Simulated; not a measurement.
## LaCuSb₂: single-point calculation

The run: single-point calculation of LaCuSb₂ (P4/nmm, 8 atoms in the cell). Method and program: DFT, PBE, plane waves, PAW, no spin polarisation.

The structure derives from a Materials Project entry.

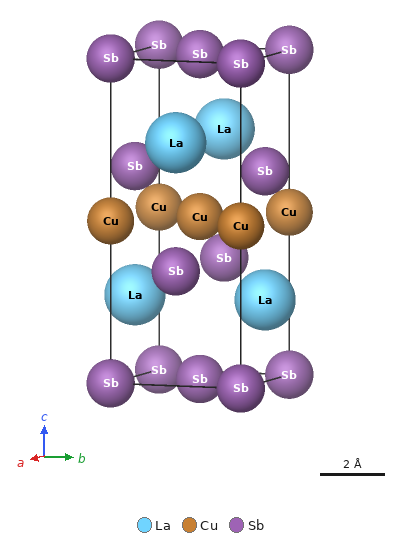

Fig. 1: The structure as given in the input (spheres-only view of the cell of the calculation, seen slightly off an axis).

Input file
```yaml
crystal:
  lattice:
    - [4.4078119178, 0.0, 0.0]
    - [0.0, 4.4078119178, 0.0]
    - [0.0, 0.0, 10.368097631]
  atoms:
    - { symbol: La, position: [0.0, 0.5, 0.7485796184] }
    - { symbol: La, position: [0.5, 0.0, 0.2514203816] }
    - { symbol: Cu, position: [0.5, 0.5, 0.5] }
    - { symbol: Cu, position: [0.0, 0.0, 0.5] }
    - { symbol: Sb, position: [0.5, 0.5, 0.0] }
    - { symbol: Sb, position: [0.0, 0.0, 0.0] }
    - { symbol: Sb, position: [0.0, 0.5, 0.352634457] }
    - { symbol: Sb, position: [0.5, 0.0, 0.647365543] }
basis:
  ecutwfc: 420
kpoints:
  mp_grid: { grid: [4, 4, 2] }
  band_path:
    path:
      - [[0.0, 0.0, 0.0], [0.0, 0.5, 0.0], [0.5, 0.5, 0.0], [0.0, 0.0, 0.0], [0.0, 0.0, 0.5], [0.0, 0.5, 0.5], [0.5, 0.5, 0.5], [0.0, 0.0, 0.5]]
      - [[0.0, 0.5, 0.0], [0.0, 0.5, 0.5]]
      - [[0.5, 0.5, 0.0], [0.5, 0.5, 0.5]]
    npoints: 14
hamiltonian:
  xc: pbe
scf:
  occupations: { method: fermi_dirac, width: 0.15 }
  n_extra_bands: 20
output:
  forces: true
  stress: true
  eigenvalues: true
  populations: true
  dos: { projected: true, de: 0.02, nscf_kmesh: { grid: [6, 6, 3] } }
  bader: true
  write_density: true
  write_potential: true
  elf: true
  volumetric_format: npy
```

Machine: 1 thread of Intel Xeon (Sapphire Rapids), 192 GiB of memory available, shared host.

Launch command:
```bash
dft run input.yaml --threads 1 --pin off --max-ram 2560MiB --backend cpu --events-out ev --progress --plain --runs-dir out
```

Log
```
La: projections on atomic orbitals take those of the free atom [Kr 4d10] 4f0 5s2 5p6 5d1 6s2, of charge +0.00 (hamiltonian.pseudopotentials.projection_atoms); the dataset's partial waves leave at most 1.9e-5 of an orbital's norm unspanned inside its sphere
scf.n_extra_bands = 20 over 60 filled bands (N_el = 120.0): the run solves 80 bands
Engine: dft, x86_64-unknown-linux-gnu
Pseudopotentials: kind: paw
Pseudopotential: La, paw, valence charge 11, recommended cutoff 420 eV (normal), La.paw
Pseudopotential: Cu, paw, valence charge 19, recommended cutoff 420 eV (normal), Cu.paw
Pseudopotential: Sb, paw, valence charge 15, recommended cutoff 420 eV (normal), Sb.paw
Functional definition: PBE
  parameter kappa = 0.804
  parameter beta = 0.06672455060314922
  exchange = pbe_x(kappa = kappa, mu = beta*pi^2/3)
  correlation = pbe_c(beta = beta)
Crystal: 8 atoms, lattice volume = 201.440 Å³
Basis set: ecut = 420 eV, 3955 PW (Γ), exchange–correlation on 60×60×144 points (8 copies of the dense FFT grid, shifted against one another)
Bands: 80, of which v1, the nominal top of the filled ones, is band 60 counted from 1 (59 counted from 0)
Symmetry: 16 space group operations
Space group: P4/nmm (ITA 129), of the structure as read, at distance tolerance 5.9e-5 Å
k-points: 12 of 32
Non-local potential: La, projectors of the file, l = 0: 3, l = 1: 2, l = 2: 2, l = 3: 3
Non-local potential: Cu, projectors of the file, l = 0: 3, l = 1: 2, l = 2: 3, l = 3: 1
Non-local potential: Sb, projectors of the file, l = 0: 2, l = 1: 2, l = 2: 2, l = 3: 2
PAW form: soft (Blöchl's): semilocal exchange-correlation on the pseudo side does not see the compensation charge
PAW one-centre angular grid: La, 590 points (default); XC on 64 Gauss nodes
PAW one-centre angular grid: Cu, 590 points (default); XC on 64 Gauss nodes
PAW one-centre angular grid: Sb, 590 points (default); XC on 64 Gauss nodes
Initial density: superposition of atomic densities (neutral atoms: chi_scale 0, normalization atom), corrected by the library's trained network
Initial wavefunctions: pseudopotential atomic-orbital guess
Functional: x = pbe(κ = 0.804, μ = 0.2195149727645171), c = pbe(β = 0.06672455060314922)
SCF iter   1: F=—  HF=-51694.508356 eV  |F-HF|=—  |Δ(HF+E_count)|=         —  Δρ=4.34e-3  dr2=1.28e-1  ethr=1.77e-3  ⟨swp⟩=5.8  Hψ=3561  notcnv=0
preconditioner: auto → Kerker (q_TF=auto, 2.503 Å⁻¹)  [metal: Δε(μ)=0.133 eV  Ē_g=8.351 eV  σ=0.150 eV  W_gap=0.21  n_scr=56 (ndim 8)  ℏωp=20.3 eV  f_vac=0.000  D(μ)=1.95/eV (n_scr^D=4)]
SCF iter   2: F=—  HF=-51694.503798 eV  |F-HF|=—  |Δ(HF+E_count)|=   4.56e-3  Δρ=1.92e-3  dr2=5.89e-2  ethr=1.07e-4  ⟨swp⟩=2.0  Hψ=1163  notcnv=0
SCF iter   3: F=—  HF=-51694.500622 eV  |F-HF|=—  |Δ(HF+E_count)|=   3.18e-3  Δρ=2.36e-3  dr2=3.12e-2  ethr=4.91e-5  ⟨swp⟩=2.0  Hψ=1146  notcnv=0
SCF iter   4: F=—  HF=-51694.496844 eV  |F-HF|=—  |Δ(HF+E_count)|=   3.78e-3  Δρ=6.90e-4  dr2=2.93e-3  ethr=2.60e-5  ⟨swp⟩=2.0  Hψ=1318  notcnv=0
SCF iter   5: F=—  HF=-51694.496527 eV  |F-HF|=—  |Δ(HF+E_count)|=   3.16e-4  Δρ=3.01e-4  dr2=2.99e-4  ethr=2.44e-6  ⟨swp⟩=2.0  Hψ=1449  notcnv=0
SCF iter   6: F=—  HF=-51694.496500 eV  |F-HF|=—  |Δ(HF+E_count)|=   2.72e-5  Δρ=1.16e-4  dr2=5.58e-5  ethr=2.49e-7  ⟨swp⟩=2.1  Hψ=1528  notcnv=0
SCF iter   7: F=—  HF=-51694.496523 eV  |F-HF|=—  |Δ(HF+E_count)|=   2.29e-5  Δρ=3.47e-5  dr2=8.74e-6  ethr=4.65e-8  ⟨swp⟩=2.0  Hψ=1185  notcnv=0
SCF iter   8: F=—  HF=-51694.496523 eV  |F-HF|=—  |Δ(HF+E_count)|=   1.21e-7  Δρ=1.49e-5  dr2=8.13e-7  ethr=7.28e-9  ⟨swp⟩=2.0  Hψ=1382  notcnv=0
SCF iter   9: F=-51694.496523 eV  HF=-51694.496523 eV  |F-HF|=2.28e-8  |Δ(HF+E_count)|=   6.41e-8  Δρ=4.85e-6  dr2=9.51e-8  ethr=8.33e-11  ⟨swp⟩=7.9  Hψ=6976  notcnv=0
SCF 1 converged in 9 iterations: F = -51694.496523 eV  dr2 = 9.51e-8
  greatest PAW one-centre occupation: 1.000 electrons in one spin orbital (limit 2), on the Cu atom at site 3 (counted from 0), in its partial waves of l = 0
```

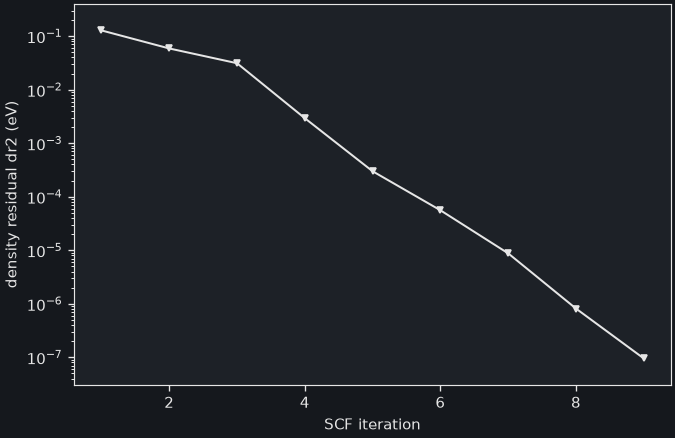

Fig. 2: Convergence of the self-consistent field: density residual dr2 against the SCF iteration. The residual falls at every step.

```
NSCF: frozen V_eff on 129 k-points
NSCF: frozen V_eff on 20 k-points
SCF converged after 9 iterations
Free energy (F): -51694.496523 eV
Harris-Foulkes:  -51694.496523 eV  (|F-HF|=2.28e-8)
Internal energy: -51694.349155 eV  (E = F + TS)
E sigma→0 (E₀):  -51694.422839 eV
Entropy (-TS):   -0.147368 eV (-18.421 meV/atom)
Fermi energy:    12.074827 eV
--- Per-component energies (eV) ---
  E_band       = -1500.851476
  E_kinetic    = 1814.391690
  E_local      = -20653.761307  (includes V_loc(G=0)·N_el)
  E_nonlocal   = 2432.439805
  E_hartree    = 9425.848285
  E_xc         = -1012.011372
  E_vxc        = -912.283359  (∫ρ·V_xc dr)
  E_paw        = -32473.805188  (= ΣΔE_a)
  E_vpaw       = -3033.346560  (= ΣTr[D̂ρ^β])
  E_aug_tail   = 0.000549  (compensation charges beyond the density's cutoff)
  E_ewald      = -11227.451617
  E_smearing   = -0.147368  (= −TS)
  E_closure    = 0.000000  (closes the sum)
  Σ components = -51694.496523   (vs F -51694.496523, Δ=0.00e0)
--- Forces (eV/Å), atoms counted from 1 ---
  atom   1  La     0.00000000     0.00000000     0.00009481
  atom   2  La     0.00000000     0.00000000    -0.00009481
  atom   3  Cu     0.00000000     0.00000000     0.00000000
  atom   4  Cu     0.00000000     0.00000000     0.00000000
  atom   5  Sb     0.00000000     0.00000000     0.00000000
  atom   6  Sb     0.00000000     0.00000000    -0.00000000
  atom   7  Sb     0.00000000     0.00000000    -0.00005192
  atom   8  Sb     0.00000000     0.00000000     0.00005192
  max |Σ_I F_I| component: 1.39e-17 eV/Å
--- Stress (GPa, compression-positive) ---
       -0.000300       0.000000       0.000000
        0.000000      -0.000300       0.000000
        0.000000       0.000000      -0.001158
  P = ⅓ Tr σ = -0.0006 GPa (-0.006 kbar)
--- Band table (eV; the first three rows and the last of 12) ---
  k-point 0: bands = ["-100.6533", "-100.6530", "-58.0614", "-58.0607", "-58.0239", "-58.0239", "-58.0197", "-58.0197", "-20.6272", "-20.6264", "-16.8051", "-16.7339", "-16.6371", "-16.5891", "-16.5891", "-16.5693", "-16.5677", "-16.5476", "-16.5476", "-16.5447", "-16.5447", "-16.5440", "-16.5440", "-16.5376", "-16.5367", "-16.5366", "-16.5350", "-16.5318", "-16.5302", "-16.4819", "-4.5446", "-4.4391", "-4.3135", "-4.3135", "-4.3071", "-4.3071", "0.8987", "1.8450", "2.6291", "5.9827", "7.4554", "7.8226", "8.3385", "8.3385", "8.6755", "8.9589", "8.9589", "9.0405", "9.0940", "9.0940", "9.4357", "9.4433", "9.5395", "9.7305", "10.1470", "10.1470", "10.8006", "11.7408", "11.7636", "12.3212", "12.3212", "13.2266", "13.8186", "13.8696", "13.8696", "13.8761", "13.8761", "13.9568", "14.0372", "14.0451", "14.0609", "14.1319", "14.1319", "14.3147", "14.3147", "14.3250", "14.5969", "14.6439", "14.7284", "14.7284"]
  k-point 1: bands = ["-100.6534", "-100.6530", "-58.0614", "-58.0607", "-58.0239", "-58.0239", "-58.0197", "-58.0197", "-20.6269", "-20.6267", "-16.8051", "-16.7339", "-16.6371", "-16.5891", "-16.5891", "-16.5694", "-16.5677", "-16.5474", "-16.5474", "-16.5453", "-16.5453", "-16.5437", "-16.5437", "-16.5375", "-16.5368", "-16.5366", "-16.5350", "-16.5318", "-16.5302", "-16.4819", "-4.5082", "-4.4775", "-4.3120", "-4.3120", "-4.3086", "-4.3086", "1.0333", "1.5867", "2.7628", "5.9842", "7.2061", "8.2329", "8.3251", "8.3251", "8.6755", "8.9618", "8.9618", "8.9981", "9.0859", "9.1472", "9.1472", "9.4433", "9.7305", "9.9544", "10.0696", "10.0696", "10.9106", "11.3738", "11.9447", "12.3673", "12.3673", "12.7382", "13.7073", "13.8200", "13.8200", "13.9180", "13.9180", "14.0338", "14.0491", "14.0621", "14.1068", "14.1293", "14.1293", "14.2062", "14.4297", "14.4297", "14.5831", "14.6572", "14.8450", "14.8565"]
  k-point 2: bands = ["-100.6533", "-100.6530", "-58.0613", "-58.0608", "-58.0233", "-58.0233", "-58.0203", "-58.0203", "-20.6218", "-20.6213", "-16.7715", "-16.7186", "-16.6501", "-16.6036", "-16.5827", "-16.5825", "-16.5560", "-16.5512", "-16.5510", "-16.5471", "-16.5468", "-16.5451", "-16.5451", "-16.5372", "-16.5372", "-16.5368", "-16.5362", "-16.5299", "-16.5287", "-16.4942", "-4.5002", "-4.4599", "-4.4538", "-4.4219", "-4.2937", "-4.2892", "1.3990", "2.1220", "2.8290", "4.6103", "7.6033", "7.7777", "8.2208", "8.3345", "8.4842", "8.7439", "8.7832", "9.1478", "9.3219", "9.3346", "9.3419", "9.4618", "9.6575", "9.7992", "10.1582", "10.3803", "10.5411", "11.3759", "11.5752", "12.0945", "12.9817", "13.1842", "13.2157", "13.2659", "13.4550", "13.7726", "13.9650", "14.0226", "14.0540", "14.0542", "14.0899", "14.1423", "14.1429", "14.1975", "14.2283", "14.2397", "14.3279", "14.5969", "14.6043", "14.7558"]
  k-point 11: bands = ["-100.6531", "-100.6531", "-58.0611", "-58.0611", "-58.0242", "-58.0242", "-58.0194", "-58.0194", "-20.6083", "-20.6083", "-16.7135", "-16.7135", "-16.6804", "-16.6804", "-16.5938", "-16.5938", "-16.5496", "-16.5496", "-16.5454", "-16.5454", "-16.5400", "-16.5400", "-16.5359", "-16.5359", "-16.5329", "-16.5329", "-16.5247", "-16.5247", "-16.4999", "-16.4999", "-4.5108", "-4.5108", "-4.5068", "-4.5068", "-4.3828", "-4.3828", "2.7392", "2.7392", "3.4022", "3.4022", "6.9558", "6.9558", "7.2234", "7.2234", "8.8557", "8.8557", "8.9371", "8.9371", "8.9580", "8.9580", "9.2840", "9.2840", "9.7411", "9.7411", "9.8362", "9.8362", "9.9731", "9.9731", "10.4051", "10.4051", "13.6248", "13.6248", "13.8131", "13.8131", "13.9053", "13.9053", "14.0810", "14.0810", "14.0848", "14.0848", "14.1165", "14.1165", "14.1390", "14.1390", "14.5664", "14.5664", "15.4938", "15.4938", "15.9266", "15.9266"]
--- Löwdin populations: 8 sites ---
  site symbol       q [e]
     0     La     11.0025
     1     La     11.0025
     2     Cu     18.4567
     3     Cu     18.4567
     4     Sb     14.9838
     5     Sb     14.9838
     6     Sb     15.3417
     7     Sb     15.3417
  spilling = 0.003588 (of n_electrons = 120.000000)
--- Bader charges: 8 sites ---
  site symbol  charge [e]  shift [e]
     0     La      1.3981     0.0000
     1     La      1.3981     0.0000
     2     Cu     -0.1344     0.0024
     3     Cu     -0.1344     0.0024
     4     Sb     -0.5327     0.0000
     5     Sb     -0.5327     0.0000
     6     Sb     -0.7310     0.0024
     7     Sb     -0.7310     0.0024
  estimated error of the sums over rays = 7.7e-4 e
```

File bader_charges.tsv
```
# site	symbol	x_ang	y_ang	z_ang	partial_charge_e	electrons	volume_ang3	relative_density_drop	shared_charge_e	partial_wave_shift_e
# quadrature_error_electrons = 7.7e-4
0	La	0.0000	2.2039	7.7613	1.39810	55.60190	23.28	-	1.39810	0.00000
1	La	2.2039	0.0000	2.6068	1.39809	55.60191	23.28	-	1.39809	0.00000
2	Cu	2.2039	2.2039	5.1840	-0.13439	29.13439	15.72	-	-0.13439	0.00241
3	Cu	0.0000	0.0000	5.1840	-0.13440	29.13440	15.72	-	-0.13440	0.00241
4	Sb	2.2039	2.2039	0.0000	-0.53269	51.53269	31.86	-	-0.53269	0.00000
5	Sb	0.0000	0.0000	0.0000	-0.53270	51.53270	31.86	-	-0.53270	0.00000
6	Sb	0.0000	2.2039	3.6561	-0.73101	51.73101	29.86	-	-0.73101	0.00241
7	Sb	2.2039	0.0000	6.7119	-0.73100	51.73100	29.86	-	-0.73100	0.00241
```

Summary

| quantity | value |
| --- | --- |
| outcome | converged |
| space group (tolerance 0.01 Å) | P4/nmm (129) |
| electrons treated | 120 |
| free energy | −51694.4965 eV |
| Fermi energy | 12.075 eV |
| gap on the k-point mesh | none (metallic) |
| pressure | 0.00 GPa |
| largest force (length of the vector) | under 0.001 eV/Å |
| wall time | 1.8 min |
| peak memory | 1.2 GiB |

These settings are looser than, or depart from, a standard set-up, so the numbers are not reference values for this system. Results for this metal are sensitive to the k-point mesh.
